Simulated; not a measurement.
**Geometry relaxation of Ti3InC**

Ti3InC (Pm-3m, 5 atoms in the cell), computed with DFT PBE, scalar-relativistic, plane waves, PAW, no spin polarisation.

The structure derives from a Materials Project entry. It belongs to a series of runs on one base structure; here: the second end member.

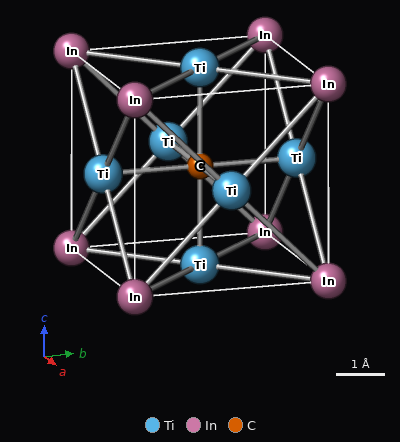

Fig. 1: The input geometry (ball-and-stick view of the cell of the calculation, seen slightly off an axis).

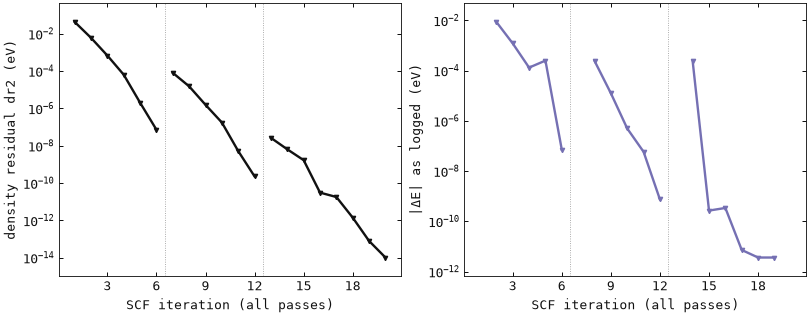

Fig. 2: Convergence of the self-consistent field: density residual dr2 and size of the energy change against the SCF iteration. The dotted lines part the SCF passes of the relaxation: geometry steps, rejected trials and re-solves on a re-selected basis. The passes take 6, 6 and 8 iterations.

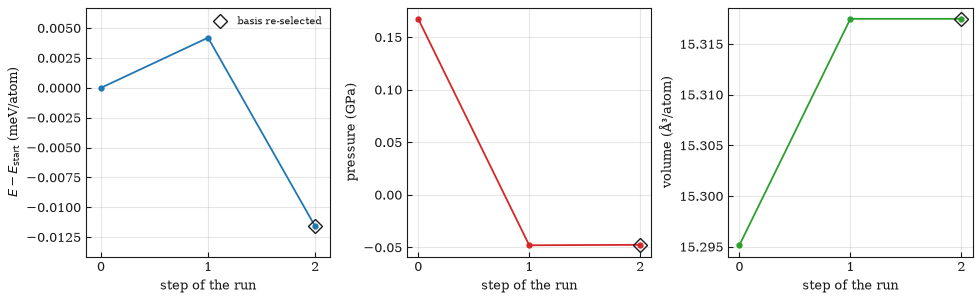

Fig. 3: Progress of the relaxation, step by step (the first geometry is step 0 here and step 1 in the log). No atom moves by more than 0.005 Å relative to the cell. The volume changes by +0.1 %, with a = b = c 4.245 → 4.247 Å (0.0 %). The space group stays Pm-3m (No. 221). After 1 geometry step the energy has risen by next to nothing (0.0 meV per atom). All forces vanish by symmetry, so only the cell relaxes. The pressure goes from 0.17 to −0.05 GPa. A last SCF at the same geometry on a re-selected plane-wave basis shifts the energy by next to nothing (0.0 meV per atom).

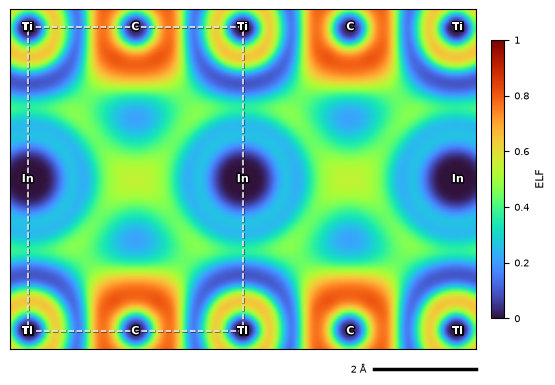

Fig. 4: Electron localisation function on the (11̄0) plane of the conventional cell. The section cuts through Ti, In and C sites. Ti–C (2.12 Å): the ELF is about 0.20 at the midpoint; no shared pair; the contact is polar. Ti–In (3.00 Å): the ELF is about 0.35 at the midpoint (no localised pair between them). 5. The strong features right at Ti lie inside the PAW spheres (semicore, d or f shells) and say nothing about bonding. In a PAW calculation such maps are meaningful between the atoms, not at the nuclei.

The input and output of the run follow.

The input:
```yaml
crystal:
  lattice:
    - [4.244644196, 0.0, 0.0]
    - [0.0, 4.244644196, 0.0]
    - [0.0, 0.0, 4.244644196]
  atoms:
    - { symbol: Ti, position: [0.5, 0.5, 0.0] }
    - { symbol: Ti, position: [0.5, 0.0, 0.5] }
    - { symbol: Ti, position: [0.0, 0.5, 0.5] }
    - { symbol: In, position: [0.0, 0.0, 0.0] }
    - { symbol: C, position: [0.5, 0.5, 0.5] }
basis:
  ecutwfc: 420
kpoints:
  mp_grid: { grid: [8, 8, 8] }
hamiltonian:
  xc: pbe
scf:
  occupations: { method: gaussian, width: 0.1 }
output:
  forces: true
  stress: true
  eigenvalues: true
  write_density: true
  write_potential: true
  elf: true
  volumetric_format: npy
relax:
  adjacent_minimum: "off"
  f_tol: 0.005
  max_steps: 80
  cell: { stress_tol: 0.05 }
```

Launched with:
```bash
dft run input.yaml --threads 2 --pin off --max-ram 5120MiB --backend cpu --events-out ev --progress --plain --runs-dir out
```

Output:
```
Engine: dft, aarch64-unknown-linux-gnu
Pseudopotentials: kind: paw
Pseudopotential: Ti, paw, valence charge 12, recommended cutoff 420 eV (normal), Ti.paw
Pseudopotential: In, paw, valence charge 13, recommended cutoff 420 eV (normal), In.paw
Pseudopotential: C, paw, valence charge 4, recommended cutoff 420 eV (normal), C.paw
Functional definition: PBE
  parameter kappa = 0.804
  parameter beta = 0.06672455060314922
  exchange = pbe_x(kappa = kappa, mu = beta*pi^2/3)
  correlation = pbe_c(beta = beta)
Crystal: 5 atoms, lattice volume = 76.476 Å³
Basis set: ecut = 420 eV, 1503 PW (Γ), exchange–correlation on 60×60×60 points (8 copies of the dense FFT grid, shifted against one another)
Bands: 32, of which v1, the nominal top of the filled ones, is band 27 counted from 1 (26 counted from 0)
Symmetry: 48 space group operations
Space group: Pm-3m (ITA 221), of the structure as read, at distance tolerance 4.2e-5 Å
k-points: 35 of 512
Non-local potential: Ti, projectors of the file, l = 0: 3, l = 1: 2, l = 2: 3, l = 3: 1
Non-local potential: In, projectors of the file, l = 0: 2, l = 1: 2, l = 2: 2, l = 3: 2
Non-local potential: C, projectors of the file, l = 0: 2, l = 1: 2, l = 2: 1
PAW form: soft (Blöchl's): semilocal exchange-correlation on the pseudo side does not see the compensation charge
PAW one-centre angular grid: Ti, 590 points (default); XC on 64 Gauss nodes
PAW one-centre angular grid: In, 590 points (default); XC on 64 Gauss nodes
PAW one-centre angular grid: C, 110 points (default); XC on 64 Gauss nodes
Initial density: superposition of atomic densities (neutral atoms: chi_scale 0, normalization atom), corrected by the library's trained network
Initial wavefunctions: pseudopotential atomic-orbital guess
Functional: x = pbe(κ = 0.804, μ = 0.2195149727645171), c = pbe(β = 0.06672455060314922)
SCF iter   1: F=—  HF=-13350.608549 eV  |F-HF|=—  |Δ(HF+E_count)|=         —  Δρ=6.47e-3  dr2=4.31e-2  ethr=1.77e-3  ⟨swp⟩=4.6  Hψ=4401  notcnv=0
preconditioner: auto → Kerker (q_TF=auto, 2.567 Å⁻¹)  [metal: Δε(μ)=0.017 eV  Ē_g=8.264 eV  σ=0.100 eV  W_gap=0.10  n_scr=26 (ndim 8)  ℏωp=22.9 eV  f_vac=0.000  D(μ)=3.74/eV (n_scr^D=32)]
SCF iter   2: F=—  HF=-13350.599870 eV  |F-HF|=—  |Δ(HF+E_count)|=   8.68e-3  Δρ=2.45e-3  dr2=6.06e-3  ethr=8.14e-5  ⟨swp⟩=2.0  Hψ=1530  notcnv=0  defer=1
SCF iter   3: F=—  HF=-13350.598658 eV  |F-HF|=—  |Δ(HF+E_count)|=   1.21e-3  Δρ=7.94e-4  dr2=6.80e-4  ethr=1.14e-5  ⟨swp⟩=2.0  Hψ=1259  notcnv=0  defer=2
SCF iter   4: F=—  HF=-13350.598527 eV  |F-HF|=—  |Δ(HF+E_count)|=   1.32e-4  Δρ=2.38e-4  dr2=6.40e-5  ethr=1.28e-6  ⟨swp⟩=2.0  Hψ=1326  notcnv=0  defer=2
SCF iter   5: F=—  HF=-13350.598275 eV  |F-HF|=—  |Δ(HF+E_count)|=   2.51e-4  Δρ=5.58e-5  dr2=2.03e-6  ethr=1.21e-7  ⟨swp⟩=2.0  Hψ=1394  notcnv=0  defer=2
SCF iter   6: F=-13350.598275 eV  HF=-13350.598275 eV  |F-HF|=2.06e-8  |Δ(HF+E_count)|=   7.13e-8  Δρ=9.77e-6  dr2=7.25e-8  ethr=1.89e-10  ⟨swp⟩=8.5  Hψ=7139  notcnv=0
SCF 1 converged in 6 iterations: F = -13350.598275 eV  dr2 = 7.25e-8
  greatest PAW one-centre occupation: 0.999 electrons in one spin orbital (limit 2), on the Ti atom at site 2 (counted from 0), in its partial waves of l = 0
relax step   1: F+E_penalty+E_count = -13350.59827539 eV  Δ(F+E_penalty+E_count) = +0.000e0 eV  max|allowed force component| = 3.550e-29 eV/Å  Δτ_max = 0.0000 Å  P = +0.167 GPa  Ω = 76.476 Å³  (6 SCF iters, dr2 threshold 1.00e-7 eV, accepted)
Crystal: 5 atoms, lattice volume = 76.587 Å³
Initial density: handed on by an earlier stage of this run
Initial wavefunctions: those handed on with the density
iter 1 solved again at ethr=1.46e-7 eV; its pass at ethr=3.10e-3 eV (dr2=7.76e-5 eV) is discarded
SCF iter   1: F=—  HF=-13350.598512 eV  |F-HF|=—  |Δ(HF+E_count)|=         —  Δρ=2.28e-4  dr2=8.08e-5  ethr=1.46e-7  ⟨swp⟩=2.9  Hψ=6134  notcnv=0
preconditioner: auto → Kerker (q_TF=auto, 2.566 Å⁻¹)  [metal: Δε(μ)=0.007 eV  Ē_g=8.291 eV  σ=0.100 eV  W_gap=0.04  n_scr=26 (ndim 8)  ℏωp=22.8 eV  f_vac=0.000  D(μ)=3.77/eV (n_scr^D=32)]
SCF iter   2: F=—  HF=-13350.598268 eV  |F-HF|=—  |Δ(HF+E_count)|=   2.45e-4  Δρ=8.03e-5  dr2=1.52e-5  ethr=1.46e-7  ⟨swp⟩=2.0  Hψ=1329  notcnv=0
SCF iter   3: F=—  HF=-13350.598255 eV  |F-HF|=—  |Δ(HF+E_count)|=   1.26e-5  Δρ=2.73e-5  dr2=1.56e-6  ethr=2.86e-8  ⟨swp⟩=2.0  Hψ=1403  notcnv=0
SCF iter   4: F=—  HF=-13350.598254 eV  |F-HF|=—  |Δ(HF+E_count)|=   4.98e-7  Δρ=1.03e-5  dr2=1.76e-7  ethr=2.94e-9  ⟨swp⟩=2.0  Hψ=1389  notcnv=0
iter 5 did not close the SCF: its close was put off for the readings that it lacked (scf_convergence_deferred on its scf_iter line)
SCF iter   5: F=-13350.598254 eV  HF=-13350.598254 eV  |F-HF|=2.68e-9  |Δ(HF+E_count)|=   5.87e-8  Δρ=2.76e-6  dr2=5.19e-9  ethr=3.32e-10  ⟨swp⟩=2.0  Hψ=1416  notcnv=0
SCF iter   6: F=-13350.598254 eV  HF=-13350.598254 eV  |F-HF|=1.13e-10  |Δ(HF+E_count)|=  7.44e-10  Δρ=5.51e-7  dr2=2.27e-10  ethr=9.80e-12  ⟨swp⟩=4.9  Hψ=5868  notcnv=0
SCF 2 converged in 6 iterations: F = -13350.598254 eV  dr2 = 2.27e-10
relax step   2: F+E_penalty+E_count = -13350.59825430 eV  Δ(F+E_penalty+E_count) = +2.109e-5 eV  max|allowed force component| = 8.067e-29 eV/Å  Δτ_max = 0.0000 Å  P = -0.048 GPa  Ω = 76.587 Å³  energy of the carried Pulay correction = -6.274e-5 eV  (6 SCF iters, dr2 threshold 7.01e-8 eV, accepted)
Initial wavefunctions: pseudopotential atomic-orbital guess (no wavefunctions were taken with the density)
iter 1 solved again at ethr=5.56e-9 eV; its pass at ethr=3.10e-3 eV (dr2=2.95e-6 eV) is discarded
SCF iter   1: F=—  HF=-13350.598571 eV  |F-HF|=—  |Δ(HF+E_count)|=         —  Δρ=8.35e-6  dr2=2.65e-8  ethr=5.56e-9  ⟨swp⟩=4.1  Hψ=8188  notcnv=0
preconditioner: auto → Kerker (q_TF=auto, 2.566 Å⁻¹)  [metal: Δε(μ)=0.007 eV  Ē_g=8.290 eV  σ=0.100 eV  W_gap=0.04  n_scr=26 (ndim 8)  ℏωp=22.8 eV  f_vac=0.000  D(μ)=3.77/eV (n_scr^D=32)]
SCF iter   2: F=—  HF=-13350.598333 eV  |F-HF|=—  |Δ(HF+E_count)|=   2.39e-4  Δρ=3.25e-6  dr2=6.45e-9  ethr=4.99e-11  ⟨swp⟩=2.9  Hψ=2129  notcnv=0
SCF iter   3: F=—  HF=-13350.598333 eV  |F-HF|=—  |Δ(HF+E_count)|=  2.69e-10  Δρ=1.96e-6  dr2=1.69e-9  ethr=1.22e-11  ⟨swp⟩=2.0  Hψ=1258  notcnv=0
iter 4 did not close the SCF: its close was put off for the readings that it lacked (scf_convergence_deferred on its scf_iter line)
SCF iter   4: F=-13350.598333 eV  HF=-13350.598333 eV  |F-HF|=7.28e-12  |Δ(HF+E_count)|=  3.42e-10  Δρ=3.06e-7  dr2=3.09e-11  ethr=3.19e-12  ⟨swp⟩=2.0  Hψ=1426  notcnv=0
iter 5 did not close the SCF: its close was put off for the readings that it lacked (scf_convergence_deferred on its scf_iter line)
SCF iter   5: F=-13350.598333 eV  HF=-13350.598333 eV  |F-HF|=1.27e-11  |Δ(HF+E_count)|=  7.28e-12  Δρ=1.69e-7  dr2=1.80e-11  ethr=1.00e-12  ⟨swp⟩=1.0  Hψ=1120  notcnv=0
iter 6 did not close the SCF: its close was put off for the readings that it lacked (scf_convergence_deferred on its scf_iter line)
SCF iter   6: F=-13350.598333 eV  HF=-13350.598333 eV  |F-HF|=7.28e-12  |Δ(HF+E_count)|=  3.64e-12  Δρ=6.08e-8  dr2=1.41e-12  ethr=1.00e-12  ⟨swp⟩=1.0  Hψ=1120  notcnv=0
iter 7 did not close the SCF: its close was put off for the readings that it lacked (scf_convergence_deferred on its scf_iter line)
SCF iter   7: F=-13350.598333 eV  HF=-13350.598333 eV  |F-HF|=0.00e0  |Δ(HF+E_count)|=  3.64e-12  Δρ=9.62e-9  dr2=7.92e-14  ethr=1.00e-12  ⟨swp⟩=1.0  Hψ=1120  notcnv=0
SCF iter   8: F=-13350.598333 eV  HF=-13350.598333 eV  |F-HF|=3.64e-12  |Δ(HF+E_count)|=    0.00e0  Δρ=4.04e-9  dr2=1.03e-14  ethr=1.00e-12  ⟨swp⟩=2.9  Hψ=3544  notcnv=0
SCF 3 converged in 8 iterations: F = -13350.598333 eV  dr2 = 1.03e-14
relax step   3: F+E_penalty+E_count = -13350.59833267 eV  Δ(F+E_penalty+E_count) = -7.837e-5 eV  max|allowed force component| = 3.113e-29 eV/Å  Δτ_max = 0.0000 Å  P = -0.048 GPa  Ω = 76.587 Å³  stress off target by 4.75e-2 GPa  SCF on the basis re-selected at this cell (its energy is not comparable with the rows above)  (8 SCF iters)
basis re-selected at this cell: Δ(F+E_penalty+E_count) = -7.837e-5 eV, ΔP = +0.000 GPa vs the last step (what re-selecting the basis moved, of the pressure what is left beyond the Pulay correction that the steps carried, after the strain that the cell walked since its last selection, with what the two solves' SCF thresholds leave and, on support functions, any second-order correction that the steps lacked; it is no measure of the basis error at this ecutwfc). This SCF's stress stands 4.75e-2 GPa from its target on what of the cell is left free (relax.cell.stress_tol is 5.00e-2 GPa) and its largest allowed force component is 3.11e-29 eV/Å (relax.f_tol is 5.00e-3 eV/Å): within both
SCF converged after 8 iterations
Free energy (F): -13350.598333 eV
Harris-Foulkes:  -13350.598333 eV  (|F-HF|=3.64e-12)
Internal energy: -13350.579474 eV  (E = F + TS)
E sigma→0 (E₀):  -13350.588903 eV
Entropy (-TS):   -0.018859 eV (-3.772 meV/atom)
Fermi energy:    13.826661 eV
--- Per-component energies (eV) ---
  E_band       = -419.633201
  E_kinetic    = 1151.886062
  E_local      = -3421.900487  (includes V_loc(G=0)·N_el)
  E_nonlocal   = 415.341675
  E_hartree    = 1392.339727
  E_xc         = -558.857711
  E_vxc        = -529.035644  (∫ρ·V_xc dr)
  E_paw        = -7395.500356  (= ΣΔE_a)
  E_vpaw       = -820.604652  (= ΣTr[D̂ρ^β])
  E_aug_tail   = 0.000391  (compensation charges beyond the density's cutoff)
  E_ewald      = -4933.888774
  E_smearing   = -0.018859  (= −TS)
  E_closure    = -0.000000  (closes the sum)
  Σ components = -13350.598333   (vs F -13350.598333, Δ=0.00e0)
--- Forces (eV/Å), atoms counted from 1 ---
  atom   1  Ti    -0.00000000     0.00000000    -0.00000000
  atom   2  Ti     0.00000000     0.00000000     0.00000000
  atom   3  Ti    -0.00000000     0.00000000     0.00000000
  atom   4  In     0.00000000    -0.00000000    -0.00000000
  atom   5  C      0.00000000     0.00000000     0.00000000
  max |Σ_I F_I| component: 3.68e-29 eV/Å
--- Stress (GPa, compression-positive) ---
       -0.047509       0.000000       0.000000
        0.000000      -0.047509      -0.000000
        0.000000      -0.000000      -0.047509
  P = ⅓ Tr σ = -0.0475 GPa (-0.475 kbar)
--- Band table (eV; the first three rows and the last of 35) ---
  k-point 0: bands = ["-43.2070", "-43.1182", "-43.1182", "-19.6234", "-19.6234", "-19.6234", "-19.4332", "-19.4332", "-19.4332", "-19.2533", "-19.2533", "-19.2533", "-0.4094", "-0.4094", "-0.3945", "-0.3945", "-0.3945", "2.1226", "6.3971", "11.7798", "11.7798", "11.7798", "12.3827", "12.3827", "12.5091", "12.5091", "12.5091", "15.2099", "15.2099", "15.2099", "15.8061", "15.8061"]
  k-point 1: bands = ["-43.2040", "-43.1212", "-43.1182", "-19.6157", "-19.6157", "-19.6121", "-19.4356", "-19.4356", "-19.4341", "-19.2678", "-19.2589", "-19.2589", "-0.4066", "-0.4002", "-0.3939", "-0.3926", "-0.3926", "2.2200", "6.4851", "11.2367", "11.6749", "11.6749", "12.4235", "12.4995", "12.5065", "12.5065", "12.5435", "15.0142", "15.0780", "15.0780", "15.1430", "15.8047"]
  k-point 2: bands = ["-43.1956", "-43.1295", "-43.1181", "-19.5950", "-19.5950", "-19.5799", "-19.4432", "-19.4432", "-19.4365", "-19.3077", "-19.2726", "-19.2726", "-0.3998", "-0.3924", "-0.3880", "-0.3880", "-0.3778", "2.4764", "6.7039", "10.3975", "11.4749", "11.4749", "11.9240", "12.4339", "12.4339", "12.6338", "12.8258", "14.4275", "14.9757", "15.0236", "15.0236", "15.7828"]
  k-point 34: bands = ["-43.1474", "-43.1474", "-43.1474", "-19.7586", "-19.6135", "-19.6135", "-19.6135", "-19.3219", "-19.3219", "-19.3219", "-19.2058", "-19.2058", "-0.4212", "-0.4212", "-0.4212", "-0.3171", "-0.3171", "4.5010", "8.1147", "8.7828", "8.7828", "8.7828", "12.1409", "12.1409", "12.1409", "14.1206", "14.1206", "14.1206", "14.1662", "14.1662", "14.1662", "15.6062"]
--- Relaxed structure (2 steps of the walk, 2 accepted, 1 SCFs on fresh bases) ---
  F+E_penalty+E_count = -13350.59833267 eV   max|allowed force component| = 3.113e-29 eV/Å   (the final SCF, on the basis selected at the relaxed cell)
  cell:  # Å, volume = 76.5874 Å³
    - [4.2467087026987596, 0.0, 1.6049416203226965e-35]
    - [2.407412430484045e-35, 4.2467087026987596, -8.024708101613482e-36]
    - [8.024708101613482e-36, 0.0, 4.2467087026987596]
  atoms:
    - { symbol: Ti, position: [0.49999999999999994, 0.49999999999999994, 2.9539829087645443e-39] }
    - { symbol: Ti, position: [0.49999999999999994, 5.243319663057252e-38, 0.49999999999999994] }
    - { symbol: Ti, position: [-1.2997524798564496e-37, 0.49999999999999994, 0.49999999999999994] }
    - { symbol: In, position: [1.7723897452587906e-38, -5.464868381214599e-38, -1.1815931635058595e-38] }
    - { symbol: C, position: [0.49999999999999994, 0.49999999999999994, 0.49999999999999994] }
```

Trajectory as extended XYZ (Å, eV, eV/Å), 3 frames, from step=1 to step=3:
```
5
Lattice="4.2446 0.0000 0.0000 0.0000 4.2446 0.0000 0.0000 0.0000 4.2446" Properties=species:S:1:pos:R:3:forces:R:3 step=1 energy=-13350.59828 pressure_GPa=0.17
Ti    2.1223    2.1223    0.0000    0.0000   0.0000   0.0000
Ti    2.1223    0.0000    2.1223    0.0000   0.0000   0.0000
Ti    0.0000    2.1223    2.1223    0.0000   0.0000   0.0000
In    0.0000    0.0000    0.0000    0.0000   0.0000   0.0000
C     2.1223    2.1223    2.1223    0.0000   0.0000   0.0000
5
Lattice="4.2467 0.0000 0.0000 0.0000 4.2467 0.0000 0.0000 0.0000 4.2467" Properties=species:S:1:pos:R:3:forces:R:3 step=2 energy=-13350.59825 pressure_GPa=-0.05
Ti    2.1234    2.1234    0.0000    0.0000   0.0000   0.0000
Ti    2.1234    0.0000    2.1234    0.0000   0.0000   0.0000
Ti    0.0000    2.1234    2.1234    0.0000   0.0000   0.0000
In    0.0000    0.0000    0.0000    0.0000   0.0000   0.0000
C     2.1234    2.1234    2.1234    0.0000   0.0000   0.0000
5
Lattice="4.2467 0.0000 0.0000 0.0000 4.2467 0.0000 0.0000 0.0000 4.2467" Properties=species:S:1:pos:R:3:forces:R:3 step=3 energy=-13350.59833 pressure_GPa=-0.05
Ti    2.1234    2.1234    0.0000    0.0000   0.0000   0.0000
Ti    2.1234    0.0000    2.1234    0.0000   0.0000   0.0000
Ti    0.0000    2.1234    2.1234    0.0000   0.0000   0.0000
In    0.0000    0.0000    0.0000    0.0000   0.0000   0.0000
C     2.1234    2.1234    2.1234    0.0000   0.0000   0.0000
```

Results in brief:

```csv
quantity,value
outcome,converged
space group (tolerance 0.01 Å),Pm-3m (221)
electrons treated,53
free energy,−13350.5983 eV
Fermi energy,13.827 eV
gap on the k-point mesh,none (metallic)
pressure,−0.05 GPa
final volume,76.59 Å³
largest force (length of the vector) at the end,under 0.001 eV/Å
final cell,"a = 4.247 Å, b = 4.247 Å, c = 4.247 Å, α = 90.00°, β = 90.00°, γ = 90.00°"
hardware,"2 threads of Arm Neoverse V1, 24 GiB of memory available, shared host"
wall time,12 s (CPU time 22 s)
peak memory,0.41 GiB
```
